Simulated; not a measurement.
**CH₅FN₂W: one molecule under many settings**

How do the results and run time of CH₅FN₂W respond when the settings are drawn wide?

The runs use an electronic-structure code, Gaussian basis; the settings change from run to run.

**1. The molecule**

An earlier PBE0-D4 in a triple-zeta def2 set relaxation fixed the geometry. W takes a core potential in def2 sets; no spin-orbit term is included.

SMILES `[CH3][W](=[NH])(=[NH])[F]`, 10 atoms, charge 0, spin multiplicity 1.

Atoms are counted from 1 here; the program's logs count them from 0.

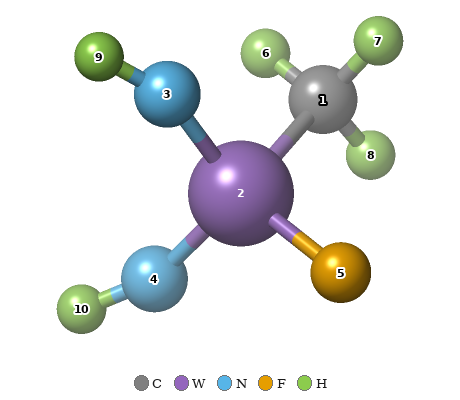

The structure; carbon grey, tungsten purple, nitrogen blue, fluorine amber, hydrogen green; atoms are numbered from 1 in the order of the file.

**2. RPBE/def2-mTZVP**

Set apart from the defaults: D4 dispersion, high accuracy, the search for lower states set to full.

File in.yaml:

```yaml
crystal:
  periodic: [false, false, false]
  atoms:
    - {symbol: C, position_ang: [-1.383279, 0.510400, -0.215433]}
    - {symbol: W, position_ang: [0.672732, 0.232658, 0.190185]}
    - {symbol: N, position_ang: [0.667435, -0.938387, 1.482789]}
    - {symbol: N, position_ang: [1.283872, -0.438724, -1.299083]}
    - {symbol: F, position_ang: [1.513744, 1.844012, 0.666064]}
    - {symbol: H, position_ang: [-1.878453, -0.420992, -0.492675]}
    - {symbol: H, position_ang: [-1.872912, 0.908770, 0.678652]}
    - {symbol: H, position_ang: [-1.491669, 1.218498, -1.042876]}
    - {symbol: H, position_ang: [0.864463, -1.825330, 1.918894]}
    - {symbol: H, position_ang: [1.707267, -1.142102, -1.883620]}
basis:
  gaussian: {orbitals: def2-mTZVP}
hamiltonian: {xc: {name: RPBE}, dispersion: d4}
accuracy: high
scf: {lower_state_search: full}
output: {forces: true}
```

Launch:

```console
dft run in.yaml --threads 4 --pin off --events-out ev --progress --plain --max-ram 10444MiB
```

The log of the run:

```text
Functional definition: RPBE
  name "RPBE"
  cite "Hammer, Hansen & Nørskov, Phys. Rev. B 59, 7413 (1999) doi:10.1103/PhysRevB.59.7413"
  cite "Perdew, Burke & Ernzerhof, Phys. Rev. Lett. 77, 3865 (1996) doi:10.1103/PhysRevLett.77.3865"
  parameter kappa = 0.804
  parameter beta = 0.06672455060314922
  exchange = rpbe_x(kappa = kappa, mu = beta*pi^2/3)
  correlation = pbe_c(beta = beta)
2591 factors; integrals over basis functions are off by at most 3.0e-8 eV
mean field evaluation 1: about -8617.0126 eV, gradient 1.3e2 eV
mean field evaluation 2: about -8617.0004 eV, gradient 1.3e2 eV
mean field evaluation 4: about -8631.4791 eV, gradient 8.3e1 eV
mean field evaluation 8: about -8648.0827 eV, gradient 4.4e0 eV
mean field evaluation 16: about -8648.1203 eV, gradient 8.0e-4 eV
mean field evaluation 32: about -8603.3536 eV, gradient 8.1e1 eV
mean field evaluation 64: about -8647.7818 eV, gradient 1.4e1 eV
mean field evaluation 96: about -8648.1200 eV, gradient 3.7e-1 eV
mean field evaluation 128: about -8648.1203 eV, gradient 1.3e-3 eV
mean field -8648.12028752 eV, -317.8125586598 hartree, gradient 4.9e-8 eV, S^2 0.000000; 5 other end points of the search recorded, 0 dependent functions left out
the calculation of the forces begins
reference -8648.12029208 eV, -317.8125588273 hartree; 24, 24 occupied and 103, 103 virtual orbitals, 2591 factors
Total energy: -8648.83636515 eV, -317.8388740274 hartree
Atom 0 at    -1.383279     0.510400    -0.215433 Å, force     0.001346    -0.043868    -0.007200 eV/Å
Atom 1 at     0.672732     0.232658     0.190185 Å, force    -0.511631     0.428187    -0.036551 eV/Å
Atom 2 at     0.667435    -0.938387     1.482789 Å, force    -0.173689    -0.341788     0.753740 eV/Å
Atom 3 at     1.283872    -0.438724    -1.299083 Å, force     0.176512    -0.058292    -0.825208 eV/Å
Atom 4 at     1.513744     1.844012     0.666064 Å, force     0.511928     0.895268     0.274216 eV/Å
Atom 5 at    -1.878453    -0.420992    -0.492675 Å, force    -0.168485    -0.204686    -0.074059 eV/Å
Atom 6 at    -1.872912     0.908770     0.678652 Å, force    -0.156774     0.090656     0.197286 eV/Å
Atom 7 at    -1.491669     1.218498    -1.042876 Å, force    -0.067936     0.162543    -0.201811 eV/Å
Atom 8 at     0.864463    -1.825330     1.918894 Å, force     0.143885    -0.505169     0.188106 eV/Å
Atom 9 at     1.707267    -1.142102    -1.883620 Å, force     0.244845    -0.422851    -0.268520 eV/Å
Dipole moment:    -0.106864    -0.415573    -0.098445 e Å
```

It took 12 s on 4 threads of Arm Neoverse V1, shared host; peak memory 0.45 GiB.

Largest force 1.067 eV/Å, dipole 2.11 D.

**3. SVWN5/def2-SVPD**

Changes to in.yaml since step 2:

```diff
@@ -14,6 +14,4 @@
 basis:
-  gaussian: {orbitals: def2-mTZVP}
-hamiltonian: {xc: {name: RPBE}, dispersion: d4}
-accuracy: high
-scf: {lower_state_search: full}
+  gaussian: {orbitals: def2-SVPD}
+hamiltonian: {xc: {name: SVWN5}}
 output: {forces: true}
```

Launched as before.

The log of the run:

```text
Functional definition: SVWN5
  name "SVWN5"
  cite "Dirac, Proc. Camb. Phil. Soc. 26, 376 (1930) doi:10.1017/S0305004100016108"
  cite "Slater, Phys. Rev. 81, 385 (1951) doi:10.1103/PhysRev.81.385"
  cite "Vosko, Wilk & Nusair, Can. J. Phys. 58, 1200 (1980) doi:10.1139/p80-159"
  exchange = slater_x
  correlation = vwn5_c
1340 factors; their error is unknown
mean field evaluation 1: about -8556.9165 eV, gradient 1.2e2 eV
mean field evaluation 2: about -8351.5205 eV, gradient 2.9e2 eV
mean field evaluation 4: about -8582.9190 eV, gradient 3.4e1 eV
mean field evaluation 8: about -8585.1633 eV, gradient 1.0e0 eV
mean field evaluation 16: about -8585.0959 eV, gradient 1.4e-3 eV
mean field -8585.09592993 eV, -315.4964562379 hartree, gradient 2.0e-5 eV, S^2 0.000000; 0 other end points of the search recorded, 0 dependent functions left out
the calculation of the forces begins
reference -8585.09598697 eV, -315.4964583340 hartree; 24, 24 occupied and 134, 134 virtual orbitals, 1340 factors
Total energy: -8585.09598697 eV, -315.4964583340 hartree
Atom 0 at    -1.383279     0.510400    -0.215433 Å, force     0.803380    -0.140935     0.152985 eV/Å
Atom 1 at     0.672732     0.232658     0.190185 Å, force    -0.572471     0.828751     0.022083 eV/Å
Atom 2 at     0.667435    -0.938387     1.482789 Å, force    -0.167672     0.135756     0.071958 eV/Å
Atom 3 at     1.283872    -0.438724    -1.299083 Å, force    -0.132577     0.163764    -0.084981 eV/Å
Atom 4 at     1.513744     1.844012     0.666064 Å, force     0.102374     0.118374     0.043874 eV/Å
Atom 5 at    -1.878453    -0.420992    -0.492675 Å, force    -0.278242    -0.514366    -0.154088 eV/Å
Atom 6 at    -1.872912     0.908770     0.678652 Å, force    -0.216771     0.182463     0.488959 eV/Å
Atom 7 at    -1.491669     1.218498    -1.042876 Å, force    -0.009881     0.350339    -0.443582 eV/Å
Atom 8 at     0.864463    -1.825330     1.918894 Å, force     0.156569    -0.626669     0.310023 eV/Å
Atom 9 at     1.707267    -1.142102    -1.883620 Å, force     0.315292    -0.497476    -0.407231 eV/Å
Dipole moment:    -0.162946    -0.386999    -0.105725 e Å
```

Wall time 1.4 s (4 threads of Arm Neoverse V1, shared host).

Largest force 1.007 eV/Å, dipole 2.08 D.

**4. B3LYP/def2-SVP**

Set apart from the defaults: unrestricted orbitals, atoms shaken by 0.03 Å, D3(BJ) dispersion.

File in.yaml:

```yaml
crystal:
  periodic: [false, false, false]
  atoms:
    - {symbol: C, position_ang: [-1.388348, 0.488255, -0.183113]}
    - {symbol: W, position_ang: [0.701537, 0.233126, 0.160352]}
    - {symbol: N, position_ang: [0.664034, -0.942797, 1.446807]}
    - {symbol: N, position_ang: [1.279222, -0.456303, -1.262486]}
    - {symbol: F, position_ang: [1.499470, 1.890342, 0.683897]}
    - {symbol: H, position_ang: [-1.842220, -0.380373, -0.472547]}
    - {symbol: H, position_ang: [-1.905385, 0.904728, 0.647880]}
    - {symbol: H, position_ang: [-1.531656, 1.256800, -1.091590]}
    - {symbol: H, position_ang: [0.844243, -1.861722, 1.928857]}
    - {symbol: H, position_ang: [1.714442, -1.156889, -1.813730]}
basis:
  gaussian: {orbitals: def2-SVP}
magnetization: {spin_polarized: true, initial_magnetization: 0}
hamiltonian: {xc: {name: B3LYP}, dispersion: d3bj}
```

Same command.

The log of the run:

```text
Functional definition: B3LYP
  name "B3LYP"
  cite "Stephens, Devlin, Chabalowski & Frisch, J. Phys. Chem. 98, 11623 (1994) doi:10.1021/j100096a001"
  cite "Becke, Phys. Rev. A 38, 3098 (1988) doi:10.1103/PhysRevA.38.3098"
  cite "Lee, Yang & Parr, Phys. Rev. B 37, 785 (1988) doi:10.1103/PhysRevB.37.785"
  cite "Vosko, Wilk & Nusair, Can. J. Phys. 58, 1200 (1980) doi:10.1139/p80-159"
  parameter a0 = 0.2
  parameter ax = 0.72
  parameter ac = 0.81
  exchange = (1 - a0 - ax)*slater_x + ax*b88_x + a0*exact_x
  correlation = (1 - ac)*vwn_rpa_c + ac*lyp_c
1133 factors; integrals over basis functions are off by at most 1.1e-3 eV
mean field evaluation 1: about -8616.3023 eV, gradient 7.5e1 eV
mean field evaluation 2: about -8489.2997 eV, gradient 1.8e2 eV
mean field evaluation 4: about -8638.0664 eV, gradient 1.2e1 eV
mean field evaluation 8: about -8638.5924 eV, gradient 9.1e-1 eV
mean field evaluation 16: about -8638.7743 eV, gradient 2.7e-4 eV
mean field -8638.77433190 eV, -317.4691011258 hartree, gradient 3.4e-5 eV, S^2 0.000000; 0 other end points of the search recorded, 0 dependent functions left out
reference -8638.77464956 eV, -317.4691127995 hartree; 24, 24 occupied and 89, 89 virtual orbitals, 1133 factors
Total energy: -8639.18672723 eV, -317.4842563747 hartree
```

Wall time 2.7 s (4 threads of Arm Neoverse V1, shared host); peak memory 0.33 GiB.

⟨S²⟩ 0.000.

**5. PBEsol/def2-SVPD**

Options: D3(BJ) dispersion.

File in.yaml:

```yaml
crystal:
  periodic: [false, false, false]
  atoms:
    - {symbol: C, position_ang: [-1.383279, 0.510400, -0.215433]}
    - {symbol: W, position_ang: [0.672732, 0.232658, 0.190185]}
    - {symbol: N, position_ang: [0.667435, -0.938387, 1.482789]}
    - {symbol: N, position_ang: [1.283872, -0.438724, -1.299083]}
    - {symbol: F, position_ang: [1.513744, 1.844012, 0.666064]}
    - {symbol: H, position_ang: [-1.878453, -0.420992, -0.492675]}
    - {symbol: H, position_ang: [-1.872912, 0.908770, 0.678652]}
    - {symbol: H, position_ang: [-1.491669, 1.218498, -1.042876]}
    - {symbol: H, position_ang: [0.864463, -1.825330, 1.918894]}
    - {symbol: H, position_ang: [1.707267, -1.142102, -1.883620]}
basis:
  gaussian: {orbitals: def2-SVPD}
hamiltonian: {xc: {name: PBEsol}, dispersion: d3bj}
output: {forces: true}
```

The command is unchanged.

The log of the run:

```text
Functional definition: PBEsol
  name "PBEsol"
  cite "Perdew et al., Phys. Rev. Lett. 100, 136406 (2008) doi:10.1103/PhysRevLett.100.136406"
  cite "Perdew, Burke & Ernzerhof, Phys. Rev. Lett. 77, 3865 (1996) doi:10.1103/PhysRevLett.77.3865"
  parent pbesol
  exchange = pbesol_x
  correlation = pbesol_c
1340 factors; their error is unknown
mean field evaluation 1: about -8580.3233 eV, gradient 1.1e2 eV
mean field evaluation 2: about -8385.0820 eV, gradient 2.8e2 eV
mean field evaluation 4: about -8604.4883 eV, gradient 3.1e1 eV
mean field evaluation 8: about -8606.3640 eV, gradient 9.4e-1 eV
mean field evaluation 16: about -8606.2953 eV, gradient 2.0e-3 eV
mean field -8606.29528578 eV, -316.2755181961 hartree, gradient 1.7e-5 eV, S^2 0.000000; 0 other end points of the search recorded, 0 dependent functions left out
the calculation of the forces begins
reference -8606.29534736 eV, -316.2755204588 hartree; 24, 24 occupied and 134, 134 virtual orbitals, 1340 factors
Total energy: -8606.39015953 eV, -316.2790047419 hartree
Atom 0 at    -1.383279     0.510400    -0.215433 Å, force     0.621711    -0.130908     0.114535 eV/Å
Atom 1 at     0.672732     0.232658     0.190185 Å, force    -0.588496     0.754103     0.005084 eV/Å
Atom 2 at     0.667435    -0.938387     1.482789 Å, force    -0.167057    -0.046886     0.299818 eV/Å
Atom 3 at     1.283872    -0.438724    -1.299083 Å, force    -0.025188     0.067665    -0.338967 eV/Å
Atom 4 at     1.513744     1.844012     0.666064 Å, force     0.265634     0.427147     0.135528 eV/Å
Atom 5 at    -1.878453    -0.420992    -0.492675 Å, force    -0.300566    -0.522763    -0.160542 eV/Å
Atom 6 at    -1.872912     0.908770     0.678652 Å, force    -0.243128     0.198768     0.497970 eV/Å
Atom 7 at    -1.491669     1.218498    -1.042876 Å, force    -0.031343     0.370606    -0.456610 eV/Å
Atom 8 at     0.864463    -1.825330     1.918894 Å, force     0.156686    -0.621983     0.301966 eV/Å
Atom 9 at     1.707267    -1.142102    -1.883620 Å, force     0.311748    -0.495748    -0.398783 eV/Å
Dipole moment:    -0.153747    -0.378130    -0.102093 e Å
```

Run time: 2.1 s. Hardware: 4 threads of Arm Neoverse V1, shared host.

Largest force 0.957 eV/Å, dipole 2.02 D.

**6. PBE/def2-mTZVPP**

Set apart from the defaults: D4 dispersion, high accuracy.

Changes to in.yaml since step 5:

```diff
@@ -14,4 +14,4 @@
 basis:
-  gaussian: {orbitals: def2-SVPD}
-hamiltonian: {xc: {name: PBEsol}, dispersion: d3bj}
-output: {forces: true}
+  gaussian: {orbitals: def2-mTZVPP}
+hamiltonian: {xc: {name: PBE}, dispersion: d4}
+accuracy: high
```

Launched as before.

The log of the run:

```text
Functional definition: PBE
  name "PBE"
  cite "Perdew, Burke & Ernzerhof, Phys. Rev. Lett. 77, 3865 (1996) doi:10.1103/PhysRevLett.77.3865"
  parent pbe
  parameter kappa = 0.804
  parameter beta = 0.06672455060314922
  exchange = pbe_x(kappa = kappa, mu = beta*pi^2/3)
  correlation = pbe_c(beta = beta)
3145 factors; integrals over basis functions are off by at most 1.7e-8 eV
mean field evaluation 1: about -8611.1604 eV, gradient 1.2e2 eV
mean field evaluation 2: about -8405.0883 eV, gradient 3.0e2 eV
mean field evaluation 4: about -8637.0493 eV, gradient 4.0e1 eV
mean field evaluation 8: about -8640.1464 eV, gradient 1.4e0 eV
mean field evaluation 16: about -8640.1458 eV, gradient 3.4e-4 eV
mean field -8640.14575445 eV, -317.5194999749 hartree, gradient 7.2e-8 eV, S^2 0.000000; 0 other end points of the search recorded, 0 dependent functions left out
reference -8640.14575832 eV, -317.5195001173 hartree; 24, 24 occupied and 128, 128 virtual orbitals, 3145 factors
Total energy: -8640.37076816 eV, -317.5277690763 hartree
```

Run time: 6 s. Hardware: 4 threads of Arm Neoverse V1, shared host; peak memory 0.61 GiB.

**7. wPBEh/def2-SVP**

Set apart from the defaults: the search for lower states set to off.

Changes to in.yaml since step 6:

```diff
@@ -14,4 +14,5 @@
 basis:
-  gaussian: {orbitals: def2-mTZVPP}
-hamiltonian: {xc: {name: PBE}, dispersion: d4}
-accuracy: high
+  gaussian: {orbitals: def2-SVP}
+hamiltonian: {xc: {name: wPBEh}}
+scf: {lower_state_search: off}
+output: {forces: true}
```

The command is unchanged.

The log of the run:

```text
Functional definition: wPBEh
  name "wPBEh"
  cite "Heyd, Scuseria & Ernzerhof, J. Chem. Phys. 118, 8207 (2003) doi:10.1063/1.1564060"
  cite "Krukau, Vydrov, Izmaylov & Scuseria, J. Chem. Phys. 125, 224106 (2006) doi:10.1063/1.2404663"
  cite "Heyd & Scuseria, J. Chem. Phys. 120, 7274 (2004) doi:10.1063/1.1668634"
  cite "Ernzerhof & Perdew, J. Chem. Phys. 109, 3313 (1998) doi:10.1063/1.476928"
  cite "Perdew, Burke & Ernzerhof, Phys. Rev. Lett. 77, 3865 (1996) doi:10.1103/PhysRevLett.77.3865"
  parent pbe
  parameter a = 0.25
  parameter omega = 0.11/bohr
  exchange = wpbe_x - a*pbe_x_sr(omega) + a*exact_x_sr(omega)
  correlation = pbe_c
these checks for a lower state are left out or cut short: stability, starts, cluster_reference, orbital_swaps, neighbouring_geometries, increment
1137 factors; integrals over basis functions are off by at most 1.0e-3 eV
98 factors; integrals over basis functions are off by at most 3.8e-7 eV
mean field evaluation 1: about -8610.8418 eV, gradient 1.0e2 eV
mean field evaluation 2: about -8476.9259 eV, gradient 2.5e2 eV
mean field evaluation 4: about -8630.7676 eV, gradient 1.5e1 eV
mean field evaluation 8: about -8631.4066 eV, gradient 1.9e0 eV
mean field evaluation 16: about -8631.4134 eV, gradient 3.0e-4 eV
mean field -8631.41343681 eV, -317.1985932206 hartree, gradient 1.9e-6 eV, S^2 0.000000; 0 other end points of the search recorded, 0 dependent functions left out
the calculation of the forces begins
reference -8631.41350501 eV, -317.1985957270 hartree; 24, 24 occupied and 89, 89 virtual orbitals, 1137 factors
Total energy: -8631.41350501 eV, -317.1985957270 hartree
Atom 0 at    -1.383279     0.510400    -0.215433 Å, force     0.280065    -0.071096     0.049703 eV/Å
Atom 1 at     0.672732     0.232658     0.190185 Å, force    -0.163664     0.158357    -0.007781 eV/Å
Atom 2 at     0.667435    -0.938387     1.482789 Å, force    -0.063258     0.088602    -0.081142 eV/Å
Atom 3 at     1.283872    -0.438724    -1.299083 Å, force    -0.096764     0.061047     0.072144 eV/Å
Atom 4 at     1.513744     1.844012     0.666064 Å, force     0.140559     0.250088     0.075995 eV/Å
Atom 5 at    -1.878453    -0.420992    -0.492675 Å, force    -0.166965    -0.266018    -0.084756 eV/Å
Atom 6 at    -1.872912     0.908770     0.678652 Å, force    -0.125138     0.106599     0.241387 eV/Å
Atom 7 at    -1.491669     1.218498    -1.042876 Å, force    -0.022289     0.189869    -0.221054 eV/Å
Atom 8 at     0.864463    -1.825330     1.918894 Å, force     0.065165    -0.294300     0.175094 eV/Å
Atom 9 at     1.707267    -1.142102    -1.883620 Å, force     0.152290    -0.223147    -0.219590 eV/Å
Dipole moment:    -0.141250    -0.419866    -0.106833 e Å
Checks for a lower state left out: stability, starts, cluster_reference, orbital_swaps, neighbouring_geometries, increment
```

It took 1.8 s on 4 threads of Arm Neoverse V1, shared host.

Largest force 0.349 eV/Å, dipole 2.19 D.

**8. SPW92/def2-SVPD**

Set apart from the defaults: charge +1, multiplicity 2, high accuracy.

Changes to in.yaml since step 7:

```diff
@@ -14,5 +14,7 @@
 basis:
-  gaussian: {orbitals: def2-SVP}
-hamiltonian: {xc: {name: wPBEh}}
-scf: {lower_state_search: off}
+  gaussian: {orbitals: def2-SVPD}
+total_charge: 1
+magnetization: {spin_polarized: true, initial_magnetization: 1}
+hamiltonian: {xc: {name: SPW92}}
+accuracy: high
 output: {forces: true}
```

The command is unchanged.

The log of the run:

```text
Functional definition: SPW92
  name "SPW92"
  cite "Dirac, Proc. Camb. Phil. Soc. 26, 376 (1930) doi:10.1017/S0305004100016108"
  cite "Slater, Phys. Rev. 81, 385 (1951) doi:10.1103/PhysRev.81.385"
  cite "Perdew & Wang, Phys. Rev. B 45, 13244 (1992) doi:10.1103/PhysRevB.45.13244"
  exchange = slater_x
  correlation = pw_c
3259 factors; integrals over basis functions are off by at most 3.3e-9 eV
mean field evaluation 1: about -8546.0684 eV, gradient 8.6e1 eV
mean field evaluation 2: about -8380.9674 eV, gradient 2.0e2 eV
mean field evaluation 4: about -8566.3104 eV, gradient 4.3e1 eV
mean field evaluation 8: about -8573.8058 eV, gradient 1.2e1 eV
mean field evaluation 16: about -8574.6898 eV, gradient 3.7e0 eV
mean field evaluation 32: about -8573.6212 eV, gradient 6.2e0 eV
mean field evaluation 64: about -8574.6717 eV, gradient 2.8e0 eV
mean field -8574.77259712 eV, -315.1170807545 hartree, gradient 9.1e-8 eV, S^2 0.757729; 8 other end points of the search recorded, 0 dependent functions left out
the calculation of the forces begins
reference -8574.77260292 eV, -315.1170809677 hartree; 24, 23 occupied and 134, 135 virtual orbitals, 3259 factors
Total energy: -8574.77260292 eV, -315.1170809677 hartree
Atom 0 at    -1.383279     0.510400    -0.215433 Å, force     1.006015     0.244840     0.006972 eV/Å
Atom 1 at     0.672732     0.232658     0.190185 Å, force    -1.837641     4.144810     0.973878 eV/Å
Atom 2 at     0.667435    -0.938387     1.482789 Å, force     0.958640    -0.679862    -0.426520 eV/Å
Atom 3 at     1.283872    -0.438724    -1.299083 Å, force    -0.096342    -1.185130    -0.253807 eV/Å
Atom 4 at     1.513744     1.844012     0.666064 Å, force    -0.469026    -1.027128    -0.229442 eV/Å
Atom 5 at    -1.878453    -0.420992    -0.492675 Å, force    -0.072218    -0.876345    -0.294810 eV/Å
Atom 6 at    -1.872912     0.908770     0.678652 Å, force    -0.022748     0.336562     0.736268 eV/Å
Atom 7 at    -1.491669     1.218498    -1.042876 Å, force    -0.061371     0.410675    -0.503413 eV/Å
Atom 8 at     0.864463    -1.825330     1.918894 Å, force    -0.217000    -0.926950     0.938555 eV/Å
Atom 9 at     1.707267    -1.142102    -1.883620 Å, force     0.811692    -0.441472    -0.947681 eV/Å
Dipole moment:    -0.330440    -0.724834    -0.219275 e Å
```

It took 18 s on 4 threads of Arm Neoverse V1, shared host; peak memory 0.83 GiB.

Largest force 4.637 eV/Å, ⟨S²⟩ 0.758.

**9. The runs in one table**

```
           level  charge  multiplicity  geometry  functions  energy (eV)   time
 RPBE/def2-mTZVP       0             1   relaxed        127    -8648.836   12 s
 SVWN5/def2-SVPD       0             1   relaxed        158    -8585.096  1.4 s
  B3LYP/def2-SVP       0             1    shaken        113    -8639.187  2.7 s
PBEsol/def2-SVPD       0             1   relaxed        158    -8606.390  2.1 s
 PBE/def2-mTZVPP       0             1   relaxed        152    -8640.371    6 s
  wPBEh/def2-SVP       0             1   relaxed        113    -8631.414  1.8 s
 SPW92/def2-SVPD       1             2   relaxed        158    -8574.773   18 s
```

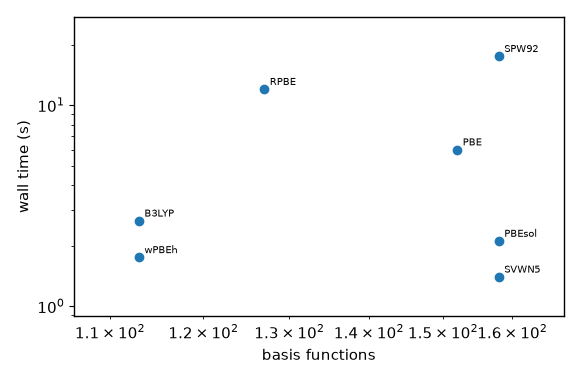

Wall time against the number of basis functions (shared host).

**10. Results**

```
                                         quantity                   value
                                             runs                       7
                                         quickest  SVWN5/def2-SVPD, 1.4 s
                                          slowest   SPW92/def2-SVPD, 18 s
spread of total energies, same state and geometry                 63.7 eV
                  dipole, same state and geometry          2.02 to 2.19 D
```

SPW92/def2-SVPD took 13 times as long as SVWN5/def2-SVPD. The jobs differ in tasks and options as well as level. Total energies at one charge and spin differ by 64 eV between levels, so only differences within one level mean anything. At the PBE0-D4/def2-TZVP geometry and in the same state, runs without warnings or point charges leave forces up to 1.07 eV/Å (RPBE/def2-mTZVP). At that geometry and state the dipole changes by 8 % between the lowest and highest value.
